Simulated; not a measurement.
Run report: H2, geometry relaxation

H2, computed with RKS PBE0-D4/def2-TZVP.

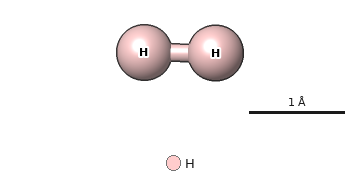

Fig. 1: The input geometry (ball-and-stick view, seen on its broad side).

## Key numbers

- outcome: converged
- total energy: −31.7903 eV
- mean-field energy: −31.7887 eV
- dispersion energy: −0.0016 eV
- SCF solution under orbital rotations: stable
- largest force (length of the vector) at the end: 0.003 eV/Å
- dipole moment: 0.00 D
- hardware: 4 threads of Arm Neoverse V2, 23 GiB of memory available, shared host
- peak memory: 0.43 GiB

## The input
```yaml
crystal:
  periodic: [false, false, false]
  atoms:
    - {symbol: H, position_ang: [-0.890847, -0.846899, -2.018921]}
    - {symbol: H, position_ang: [-0.517117, -0.214076, -2.172926]}
basis:
  gaussian: {orbitals: def2-TZVP}
hamiltonian: {xc: pbe0, dispersion: d4}
relax: {f_tol: 0.005, max_steps: 200}
```

Command:
```bash
dft run in.yaml --threads 4 --pin off --events-out ev --progress --plain --max-ram 9574MiB
```

## The program's output
```
Functional definition: PBE0
  name "PBE0"
  cite "Adamo & Barone, J. Chem. Phys. 110, 6158 (1999) doi:10.1063/1.478522"
  cite "Perdew, Burke & Ernzerhof, Phys. Rev. Lett. 77, 3865 (1996) doi:10.1103/PhysRevLett.77.3865"
  parent pbe
  parameter a = 0.25
  parameter kappa = 0.804
  parameter beta = 0.06672455060314922
  exchange = (1 - a)*pbe_x(kappa = kappa, mu = beta*pi^2/3) + a*exact_x
  correlation = pbe_c(beta = beta)
88 factors; their error is unknown
mean field evaluation 1: about -31.7053 eV, gradient 5.0e0 eV
mean field evaluation 2: about -31.7884 eV, gradient 7.3e-1 eV
mean field evaluation 4: about -31.7882 eV, gradient 5.9e-2 eV
mean field evaluation 8: about -31.7882 eV, gradient 1.7e-5 eV
mean field -31.78824138 eV, -1.1681963238 hartree, gradient 1.7e-5 eV, S^2 0.000000; 0 other end points of the search recorded, 0 dependent functions left out
the calculation of the forces begins
reference -31.78825727 eV, -1.1681969079 hartree; 1, 1 occupied and 11, 11 virtual orbitals, 88 factors
relax step   1: F+E_penalty+E_count = -31.78984966 eV  Δ(F+E_penalty+E_count) = +0.000e0 eV  max|allowed force component| = 1.435e-1 eV/Å  Δτ_max = 0.0000 Å  (15 SCF iters, accepted)
these checks for a lower state are left out or cut short: starts, cluster_reference, orbital_swaps, neighbouring_geometries, increment
88 factors; their error is unknown
mean field evaluation 16: about -31.7887 eV, gradient 8.2e-6 eV
mean field -31.78865262 eV, -1.1682114367 hartree, gradient 8.2e-6 eV, S^2 0.000000; 0 other end points of the search recorded, 0 dependent functions left out
the calculation of the forces begins
reference -31.78866849 eV, -1.1682120197 hartree; 1, 1 occupied and 11, 11 virtual orbitals, 88 factors
relax step   2: F+E_penalty+E_count = -31.79025919 eV  Δ(F+E_penalty+E_count) = -4.095e-4 eV  max|allowed force component| = 2.387e-3 eV/Å  Δτ_max = 0.0024 Å  (18 SCF iters, accepted)
88 factors; their error is unknown
mean field -31.78865262 eV, -1.1682114367 hartree, gradient 8.1e-6 eV, S^2 0.000000; 1 other end points of the search recorded, 0 dependent functions left out
the calculation of the forces begins
reference -31.78866849 eV, -1.1682120197 hartree; 1, 1 occupied and 11, 11 virtual orbitals, 88 factors
Total energy: -31.79027505 eV, -1.1682710599 hartree
Atom 0 at    -0.889675    -0.844915    -2.019404 Å, force     0.001409     0.002387    -0.000581 eV/Å
Atom 1 at    -0.518289    -0.216060    -2.172443 Å, force    -0.001409    -0.002387     0.000581 eV/Å
Dipole moment:    -0.000000    -0.000000     0.000000 e Å
```

## Trajectory as extended XYZ (Å, eV, eV/Å), 2 frames, from step=1 to step=2
```
2
Properties=species:S:1:pos:R:3:forces:R:3 step=1 energy=-31.78985
H    -0.8908   -0.8469   -2.0189    0.0848   0.1435  -0.0349
H    -0.5171   -0.2141   -2.1729   -0.0848  -0.1435   0.0349
2
Properties=species:S:1:pos:R:3:forces:R:3 step=2 energy=-31.79026
H    -0.8897   -0.8449   -2.0194    0.0014   0.0024  -0.0006
H    -0.5183   -0.2161   -2.1724   -0.0014  -0.0024   0.0006
```

Time and hardware: the PBE0-D4/def2-TZVP relaxation behind this (2 atoms in its input) took 0.15 s (wall time) on 4 threads of Arm Neoverse V2. The machine was shared with other jobs. The program was a development build.
